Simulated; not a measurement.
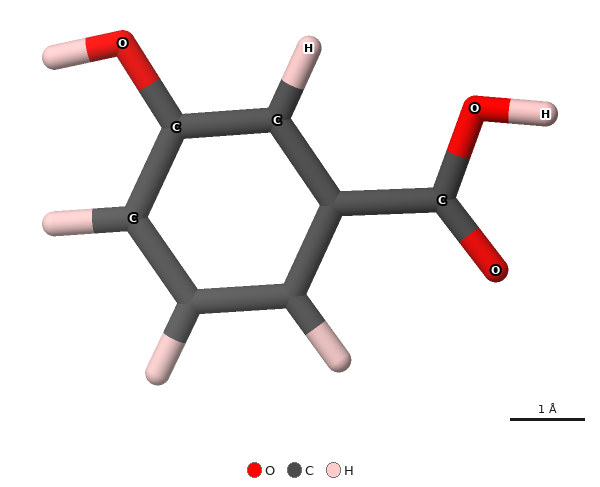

Fig. 1: The structure (stick view, seen on its broad side). Bond lengths as drawn: C–C 1.38 to 1.48 Å, C–H 1.08 to 1.09 Å, C–O 1.20 to 1.35 Å and H–O 0.96 to 0.97 Å.

**Run report: C7H6O3, single-point calculation**

The run: single-point calculation of C7H6O3, SMILES O=C(O)c1cccc(O)c1. Method and program: RKS PBE0-D4/def2-TZVPP.

The geometry comes from this level: PBE0-D4/def2-TZVP.

**Log**
```
Functional definition: PBE0
  name "PBE0"
  cite "Adamo & Barone, J. Chem. Phys. 110, 6158 (1999) doi:10.1063/1.478522"
  cite "Perdew, Burke & Ernzerhof, Phys. Rev. Lett. 77, 3865 (1996) doi:10.1103/PhysRevLett.77.3865"
  parent pbe
  parameter a = 0.25
  parameter kappa = 0.804
  parameter beta = 0.06672455060314922
  exchange = (1 - a)*pbe_x(kappa = kappa, mu = beta*pi^2/3) + a*exact_x
  correlation = pbe_c(beta = beta)
2067 factors; their error is unknown
mean field evaluation 1: about -13476.1358 eV, gradient 8.0e1 eV
mean field evaluation 2: about -13471.3383 eV, gradient 9.5e1 eV
mean field evaluation 4: about -13488.4105 eV, gradient 7.6e0 eV
mean field evaluation 8: about -13488.5146 eV, gradient 2.3e-1 eV
mean field evaluation 16: about -13488.5365 eV, gradient 9.0e-4 eV
mean field -13488.53654287 eV, -495.6945750922 hartree, gradient 3.7e-5 eV, S^2 0.000000; 0 other end points of the search recorded, 0 dependent functions left out
reference -13488.53657653 eV, -495.6945763289 hartree; 36, 36 occupied and 358, 358 virtual orbitals, 2067 factors
Total energy: -13488.92565505 eV, -495.7088747009 hartree
```

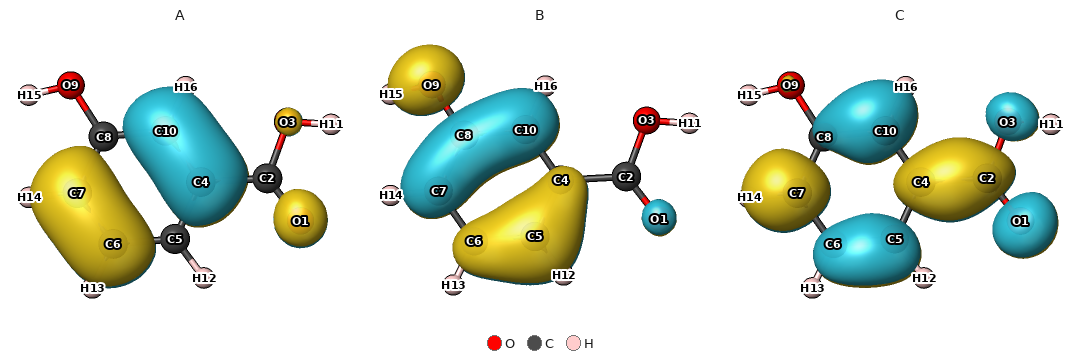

Fig. 2: Three frontier orbitals at ±0.08 Å⁻³ᐟ² (yellow and cyan are the two phases). A is the HOMO−1 (−7.77 eV). B is the HOMO (−6.87 eV). C is the LUMO (−1.47 eV). The HOMO–LUMO gap is 5.40 eV between the orbital energies.

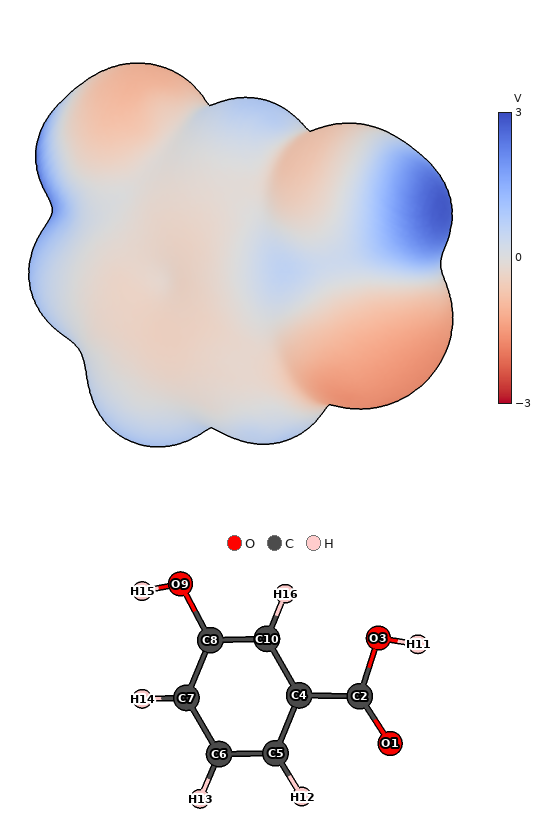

Fig. 3: The electrostatic potential painted on the density surface at 0.002 e/bohr³, seen at a tilt; red is negative and blue positive. The bare structure is drawn below in the same view.

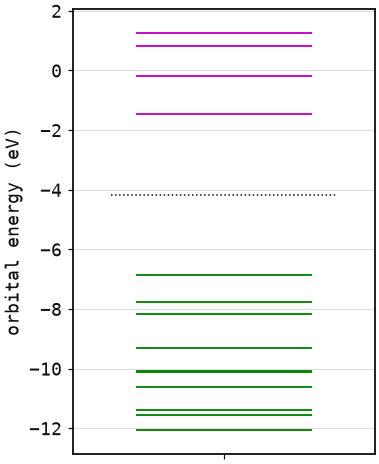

Fig. 4: Orbital energies near the frontier; the dotted line parts filled from empty levels, and levels within 0.02 eV of each other stand side by side. Highest filled −6.87 eV, lowest empty −1.47 eV, 5.40 eV apart.

This output came from the following input.

**Input file**
```yaml
crystal:
  periodic: [false, false, false]
  atoms:
    - {symbol: O, position_ang: [2.633394, -1.623988, -0.807450]}
    - {symbol: C, position_ang: [1.619806, -1.613724, -0.158553]}
    - {symbol: O, position_ang: [1.267282, -2.640874, 0.634018]}
    - {symbol: C, position_ang: [0.642062, -0.500485, -0.139642]}
    - {symbol: C, position_ang: [0.909253, 0.611656, -0.932731]}
    - {symbol: C, position_ang: [0.016875, 1.667001, -0.937172]}
    - {symbol: C, position_ang: [-1.131906, 1.620721, -0.160861]}
    - {symbol: C, position_ang: [-1.393427, 0.507527, 0.629465]}
    - {symbol: O, position_ang: [-2.498097, 0.407348, 1.407217]}
    - {symbol: C, position_ang: [-0.504314, -0.558007, 0.641154]}
    - {symbol: H, position_ang: [1.968088, -3.300798, 0.545113]}
    - {symbol: H, position_ang: [1.811516, 0.626050, -1.529775]}
    - {symbol: H, position_ang: [0.210824, 2.539662, -1.549591]}
    - {symbol: H, position_ang: [-1.829236, 2.453530, -0.168645]}
    - {symbol: H, position_ang: [-3.030095, 1.202289, 1.313056]}
    - {symbol: H, position_ang: [-0.715123, -1.420609, 1.258694]}
basis:
  gaussian: {orbitals: def2-TZVPP}
hamiltonian: {xc: pbe0, dispersion: d4}
output: {orbitals: {seedname: orbitals}}
```

Launch command:
```bash
dft run in.yaml --threads 2 --pin off --events-out ev --progress --plain --max-ram 20480MiB --backend cuda --devices 0, --max-vram 18GiB
```

**Summary**

| quantity | value |
| --- | --- |
| outcome | converged |
| total energy | −13488.9257 eV |
| mean-field energy | −13488.5366 eV |
| dispersion energy | −0.3891 eV |
| SCF solution under orbital rotations | stable |
| HOMO | −6.87 eV |
| LUMO | −1.47 eV |
| hardware | 2 CPU threads and a GPU, shared host |
| wall time | 2.1 s (CPU time 3 s) |
| peak memory | 0.91 GiB |

Hardware: one NVIDIA H100 GPU, with 2 threads of AMD EPYC 7R13. The machine and GPU were shared with other jobs. The program was a development build.
